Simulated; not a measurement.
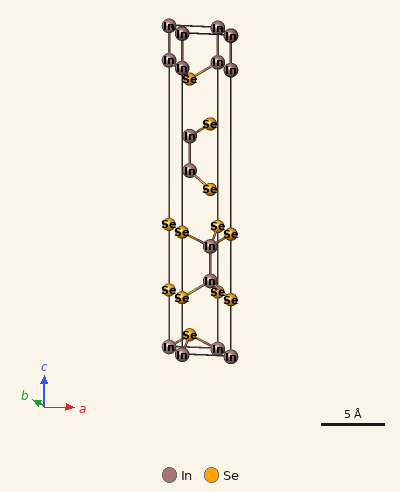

*The structure as given in the input (ball-and-stick view of the cell of the calculation, seen slightly off an axis). An atom can appear more than once, as a periodic image.*

**Single-point calculation of InSe**

System: InSe (R3m, 12 atoms in the cell).
Method: DFT r2SCAN, scalar-relativistic, plane waves, PAW, no spin polarisation.

The structure derives from an entry of the Crystallography Open Database. It belongs to a series of runs on one base structure; here: band edges sought over the zone.

Input file
```yaml
crystal:
  lattice:
    - [4.0435393391, 0.0, 0.0]
    - [-2.0217696695, 3.5018077888, 0.0]
    - [0.0, 0.0, 26.0583706662]
  atoms:
    - { symbol: In, position: [0.6666666667, 0.3333333333, 0.3309293906] }
    - { symbol: In, position: [0.6666666667, 0.3333333333, 0.2235563121] }
    - { symbol: In, position: [0.3333333333, 0.6666666667, 0.6642627239] }
    - { symbol: In, position: [0.3333333333, 0.6666666667, 0.5568896454] }
    - { symbol: In, position: [0.0, 0.0, 0.9975960573] }
    - { symbol: In, position: [0.0, 0.0, 0.8902229788] }
    - { symbol: Se, position: [0.3333333333, 0.6666666667, 0.0458958834] }
    - { symbol: Se, position: [0.0, 0.0, 0.1752517473] }
    - { symbol: Se, position: [0.0, 0.0, 0.3792292167] }
    - { symbol: Se, position: [0.6666666667, 0.3333333333, 0.5085850806] }
    - { symbol: Se, position: [0.6666666667, 0.3333333333, 0.71256255] }
    - { symbol: Se, position: [0.3333333333, 0.6666666667, 0.841918414] }
basis:
  ecutwfc: 500
kpoints:
  mp_grid: { grid: [12, 12, 1] }
  band_path: { path: [VBM, CBM], npoints: 2 }
hamiltonian:
  xc: r2scan
scf:
  occupations: { method: gaussian, width: 0.02 }
output:
  forces: true
  stress: true
  eigenvalues: true
checkpoint:
  read: start.run
  write: ck
  compress: false
  write_wavefunctions: false
  write_every: 100000
```

Machine: 1 thread of AMD EPYC (Zen 5), 176 GiB of memory available, shared host.

Launch command:
```bash
dft run input.yaml --threads 1 --pin off --max-ram 2560MiB --backend cpu --events-out ev --progress --plain --runs-dir out
```

The program's output
```
Engine: dft, x86_64-unknown-linux-gnu
Pseudopotentials: kind: paw
Pseudopotential: In, paw, valence charge 13, recommended cutoff 500 eV (meta_gga), In.paw
Pseudopotential: Se, paw, valence charge 16, recommended cutoff 500 eV (meta_gga), Se.paw
Functional definition: r2SCAN
  parameter k0 = 0.174
  parameter k1 = 0.065
  parameter a1 = 4.9479
  exchange = r2scan_x(k0 = k0, k1 = k1, a1 = a1)
  correlation = r2scan_c
Crystal: 12 atoms, lattice volume = 368.979 Å³
Basis set: ecut = 500 eV, 9449 PW (Γ), exchange–correlation on 120×120×768 points (64 copies of the dense FFT grid, shifted against one another)
Bands: 105, of which v1, the nominal top of the filled ones, is band 87 counted from 1 (86 counted from 0)
Symmetry: 18 space group operations
Space group: R3m (ITA 160), of the structure as read, at distance tolerance 7.2e-5 Å
k-points: 19 of 144 (time reversal used)
Non-local potential: In, projectors of the file, l = 0: 2, l = 1: 2, l = 2: 2, l = 3: 2
Non-local potential: Se, projectors of the file, l = 0: 2, l = 1: 2, l = 2: 3, l = 3: 1
PAW form: soft (Blöchl's): semilocal exchange-correlation on the pseudo side does not see the compensation charge
PAW frozen core: In, regenerated for the run's functional (the file was generated under x = pbe(κ = 0.804, μ = 0.2195149727645171), c = pbe(β = 0.06672455060314922))
PAW frozen core: Se, regenerated for the run's functional (the file was generated under x = pbe(κ = 0.804, μ = 0.2195149727645171), c = pbe(β = 0.06672455060314922))
PAW one-centre angular grid: In, 590 points (default); XC on 289 of its mesh's 2783 points in the sphere
PAW one-centre angular grid: Se, 590 points (default); XC on 160 Gauss nodes
Initial density: read from a saved state, or passed on in memory by an earlier SCF of this step, an earlier step, the calling program or the single point that the run made first
Stability of the state it starts from, as read at its close in the unpolarized treatment: not read negative (Ritz values of 1 − χ₀K, real part plus size of imaginary part, from 0.97 to 1.1, by its mixing steps under the symmetry group of the SCF that read it)
Initial wavefunctions: pseudopotential atomic-orbital guess
Functional: x = r2scan, c = r2scan; τ floored in thin density (d = 2e-4 eV/Å³)
iter 1 solved again at ethr=1.45e-8 eV; its pass at ethr=3.10e-3 eV (dr2=2.52e-5 eV) is discarded
SCF iter   1: F=—  HF=-66547.851600 eV  |F-HF|=—  |Δ(HF+E_count)|=         —  Δρ=1.72e-6  dr2=1.19e-8  dr2_τ=1.85e-9  ethr=1.45e-8  ⟨swp⟩=3.5  Hψ=13397  notcnv=0
preconditioner: auto → Resta (q_TF=auto, 2.407 Å⁻¹)  ε∞=3.0  [insulator: Δε(μ)=1.564 eV  Ē_g=14.646 eV  σ=0.020 eV  W_gap=1.00  n_scr=96 (ndim 8)  ℏωp=20.6 eV  f_vac=0.125  D(μ)=0.00/eV (n_scr^D=0)  ε∞_Penn≈3.0]
SCF iter   2: F=-66547.851600 eV  HF=-66547.851600 eV  |F-HF|=2.79e-9  |Δ(HF+E_count)|=   3.74e-9  Δρ=8.42e-7  dr2=3.12e-9  dr2_τ=1.04e-10  ethr=6.81e-12  ⟨swp⟩=6.9  Hψ=7259  notcnv=0
SCF 1 converged in 2 iterations: F = -66547.851600 eV  dr2 = 3.12e-9
  greatest PAW one-centre occupation: 1.000 electrons in one spin orbital (limit 2), on the Se atom at site 11 (counted from 0), in its partial waves of l = 2
NSCF: frozen V_eff on 34 k-points
NSCF: frozen V_eff on 34 k-points
NSCF: frozen V_eff on 34 k-points
NSCF: frozen V_eff on 4 k-points
NSCF: frozen V_eff on 4 k-points
NSCF: frozen V_eff on 4 k-points
NSCF: frozen V_eff on 4 k-points
NSCF: frozen V_eff on 4 k-points
NSCF: frozen V_eff on 3 k-points
SCF converged after 2 iterations
Free energy (F): -66547.851600 eV
Harris-Foulkes:  -66547.851600 eV  (|F-HF|=2.79e-9)
Internal energy: -66547.851600 eV  (E = F + TS)
E sigma→0 (E₀):  -66547.851600 eV
Fermi energy:    6.794714 eV
--- Per-component energies (eV) ---
  E_band       = -2968.682995
  E_kinetic    = 2166.450666
  E_local      = -24509.130897  (includes V_loc(G=0)·N_el)
  E_nonlocal   = -1364.438981
  E_hartree    = 11286.436302
  E_xc         = -1792.444339
  E_vxc        = -1270.667216  (∫ρ·V_xc dr)
  E_paw        = -36659.292442  (= ΣΔE_a)
  E_vpaw       = -639.472984  (= ΣTr[D̂ρ^β])
  E_aug_tail   = -0.001202  (compensation charges beyond the density's cutoff)
  E_vtau       = 75.704893  (kinetic-family band-sum trace: ∫τ·v_τ [+ j·A + Jᵃ·Aᵃ] dr)
  E_ewald      = -15670.635362
  E_core_change = -4.795346  (= ΣΔE_core)
  E_smearing   = -0.000000  (= −TS)
  E_closure    = 0.000000  (closes the sum)
  Σ components = -66547.851600   (vs F -66547.851600, Δ=0.00e0)
--- Forces (eV/Å), atoms counted from 1 ---
  atom   1  In    -0.00000000     0.00000000     0.00099975
  atom   2  In    -0.00000000     0.00000000    -0.00089187
  atom   3  In    -0.00000000     0.00000000     0.00099975
  atom   4  In    -0.00000000     0.00000000    -0.00089187
  atom   5  In    -0.00000000     0.00000000     0.00099975
  atom   6  In    -0.00000000     0.00000000    -0.00089187
  atom   7  Se     0.00000000    -0.00000000     0.00027303
  atom   8  Se     0.00000000    -0.00000000    -0.00037793
  atom   9  Se     0.00000000    -0.00000000     0.00027303
  atom  10  Se     0.00000000    -0.00000000    -0.00037793
  atom  11  Se     0.00000000    -0.00000000     0.00027303
  atom  12  Se    -0.00000000    -0.00000000    -0.00037793
  max |Σ_I F_I| component: 8.94e-6 eV/Å
--- Stress (GPa, compression-positive) ---
        0.013236       0.000000       0.000000
        0.000000       0.013236      -0.000000
        0.000000      -0.000000       0.010362
  P = ⅓ Tr σ = 0.0123 GPa (0.123 kbar)
--- Band table (eV; the first three rows and the last of 19) ---
  k-point 0: bands = ["-41.7893", "-41.7893", "-41.7893", "-41.7893", "-41.7893", "-41.7893", "-41.7878", "-41.7878", "-41.7878", "-41.7878", "-41.7878", "-41.7878", "-41.7570", "-41.7570", "-41.7570", "-41.7570", "-41.7570", "-41.7570", "-41.7560", "-41.7560", "-41.7560", "-41.7560", "-41.7560", "-41.7560", "-41.7442", "-41.7442", "-41.7442", "-41.7434", "-41.7434", "-41.7434", "-8.9057", "-8.9056", "-8.9056", "-8.7142", "-8.7142", "-8.7142", "-8.7142", "-8.7142", "-8.7142", "-8.6287", "-8.6287", "-8.6287", "-8.6287", "-8.6287", "-8.6287", "-8.6134", "-8.6134", "-8.6134", "-8.6134", "-8.6134", "-8.6134", "-8.4263", "-8.4263", "-8.4262", "-8.4262", "-8.4262", "-8.4262", "-8.4168", "-8.4168", "-8.4133", "-7.4490", "-7.3737", "-7.3737", "-7.2197", "-7.2197", "-7.1401", "0.1075", "0.2847", "0.2847", "2.4594", "2.4594", "3.0159", "5.0089", "5.0089", "5.0089", "5.0089", "5.0747", "5.0747", "5.0902", "5.0914", "5.0914", "5.1603", "5.1603", "5.1603", "5.1603", "5.9304", "5.9304", "7.5765", "7.5765", "8.2003", "8.8958", "8.9281", "8.9281", "10.9905", "10.9905", "10.9905", "10.9905", "11.0299", "11.0299", "12.3343", "12.3369", "12.3369", "12.4010", "12.4010", "12.4010"]
  k-point 1: bands = ["-41.7893", "-41.7893", "-41.7893", "-41.7893", "-41.7893", "-41.7893", "-41.7878", "-41.7878", "-41.7878", "-41.7877", "-41.7877", "-41.7877", "-41.7570", "-41.7570", "-41.7570", "-41.7570", "-41.7570", "-41.7570", "-41.7560", "-41.7560", "-41.7560", "-41.7560", "-41.7560", "-41.7560", "-41.7442", "-41.7442", "-41.7442", "-41.7434", "-41.7434", "-41.7434", "-8.9062", "-8.9060", "-8.9060", "-8.7398", "-8.7384", "-8.7384", "-8.7129", "-8.7128", "-8.7128", "-8.6612", "-8.6612", "-8.6593", "-8.6238", "-8.6237", "-8.6237", "-8.6152", "-8.6152", "-8.6152", "-8.6102", "-8.6102", "-8.6102", "-8.4520", "-8.4520", "-8.4502", "-8.4269", "-8.4269", "-8.4268", "-8.3789", "-8.3789", "-8.3782", "-7.3727", "-7.3001", "-7.3000", "-7.1508", "-7.1507", "-7.0734", "0.1532", "0.3173", "0.3181", "2.4599", "2.4633", "2.9240", "4.5362", "4.6246", "4.6447", "4.6936", "4.7111", "4.8416", "4.9071", "4.9307", "4.9739", "5.0268", "5.0725", "5.0978", "5.3044", "6.0044", "6.0127", "7.9105", "7.9273", "8.4381", "9.2649", "9.2840", "9.2842", "10.6204", "10.6358", "10.6565", "11.0549", "11.0778", "11.1081", "12.0115", "12.0389", "12.1106", "12.4287", "12.4972", "12.5363"]
  k-point 2: bands = ["-41.7893", "-41.7893", "-41.7893", "-41.7892", "-41.7892", "-41.7892", "-41.7878", "-41.7878", "-41.7878", "-41.7877", "-41.7877", "-41.7877", "-41.7570", "-41.7570", "-41.7570", "-41.7570", "-41.7570", "-41.7570", "-41.7560", "-41.7560", "-41.7560", "-41.7560", "-41.7560", "-41.7560", "-41.7442", "-41.7442", "-41.7442", "-41.7433", "-41.7433", "-41.7433", "-8.9128", "-8.9119", "-8.9119", "-8.7941", "-8.7911", "-8.7910", "-8.7343", "-8.7341", "-8.7297", "-8.7101", "-8.7100", "-8.7100", "-8.6202", "-8.6202", "-8.6202", "-8.6102", "-8.6101", "-8.6101", "-8.6004", "-8.6004", "-8.6004", "-8.4680", "-8.4679", "-8.4666", "-8.4286", "-8.4285", "-8.4285", "-8.3390", "-8.3389", "-8.3389", "-7.1675", "-7.1011", "-7.1003", "-6.9633", "-6.9624", "-6.8913", "0.2685", "0.3860", "0.3932", "2.3799", "2.4120", "2.5797", "3.7272", "3.7912", "3.8125", "4.0868", "4.0901", "4.4844", "4.6700", "4.7143", "4.7411", "4.8359", "4.8649", "4.9135", "5.4047", "5.9447", "5.9852", "8.4305", "8.5173", "8.7785", "9.4428", "9.5372", "9.5727", "10.4439", "10.4573", "10.4836", "11.2143", "11.2188", "11.2690", "11.3888", "11.4932", "11.5559", "12.7807", "12.8978", "12.9410"]
  k-point 18: bands = ["-41.7891", "-41.7891", "-41.7891", "-41.7891", "-41.7891", "-41.7891", "-41.7876", "-41.7876", "-41.7876", "-41.7876", "-41.7876", "-41.7876", "-41.7570", "-41.7570", "-41.7570", "-41.7570", "-41.7570", "-41.7570", "-41.7560", "-41.7560", "-41.7560", "-41.7560", "-41.7560", "-41.7560", "-41.7440", "-41.7440", "-41.7440", "-41.7432", "-41.7432", "-41.7432", "-9.0357", "-9.0357", "-9.0357", "-8.9409", "-8.9409", "-8.9409", "-8.8387", "-8.8387", "-8.8387", "-8.7301", "-8.7301", "-8.7301", "-8.6139", "-8.6139", "-8.6139", "-8.5752", "-8.5752", "-8.5752", "-8.5663", "-8.5663", "-8.5663", "-8.4617", "-8.4617", "-8.4617", "-8.4607", "-8.4607", "-8.4607", "-8.2559", "-8.2559", "-8.2559", "-6.0427", "-6.0427", "-6.0427", "-5.9735", "-5.9735", "-5.9735", "0.1089", "0.1089", "0.1089", "0.9328", "0.9328", "0.9328", "2.4206", "2.4206", "2.4206", "2.7329", "2.7329", "2.7329", "3.8250", "3.8250", "3.8250", "4.2564", "4.2564", "4.2564", "4.6254", "4.6254", "4.6254", "8.4911", "8.4911", "8.4911", "9.1688", "9.1688", "9.1688", "10.1155", "10.1155", "10.1155", "11.2135", "11.2135", "11.2135", "12.5501", "12.5501", "12.5501", "13.4621", "13.4621", "13.4621"]
```

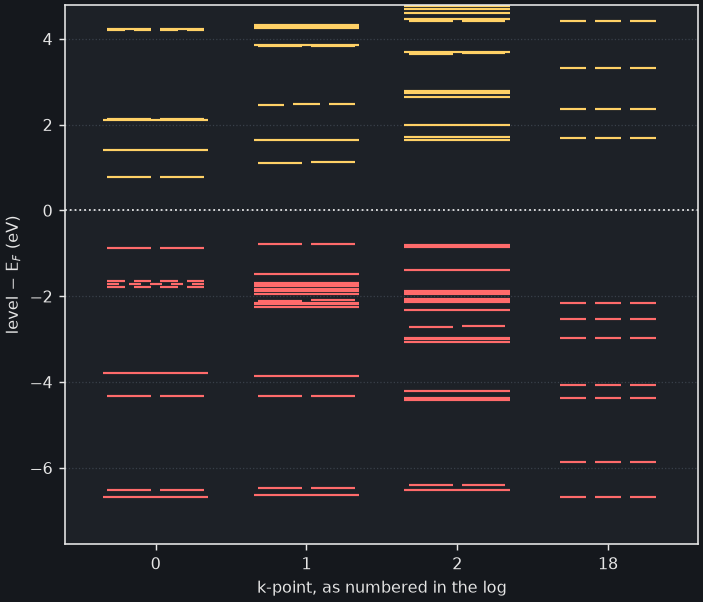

*Kohn–Sham levels near the Fermi level (dotted) at the few k-points that the log prints; levels within 0.02 eV of each other stand side by side.*

Among these points the highest filled and lowest empty levels are 1.56 eV apart, which is the gap on the mesh.

Results in brief

- outcome: converged
- space group (tolerance 0.01 Å): R3m (160)
- electrons treated: 174
- free energy: −66547.8516 eV
- Fermi energy: 6.795 eV
- gap on the k-point mesh: 1.56 eV
- gap on the band path: 0.92 eV
- pressure: 0.01 GPa
- largest force (length of the vector): 0.001 eV/Å
- wall time: 3.2 min
- peak memory: 1.6 GiB
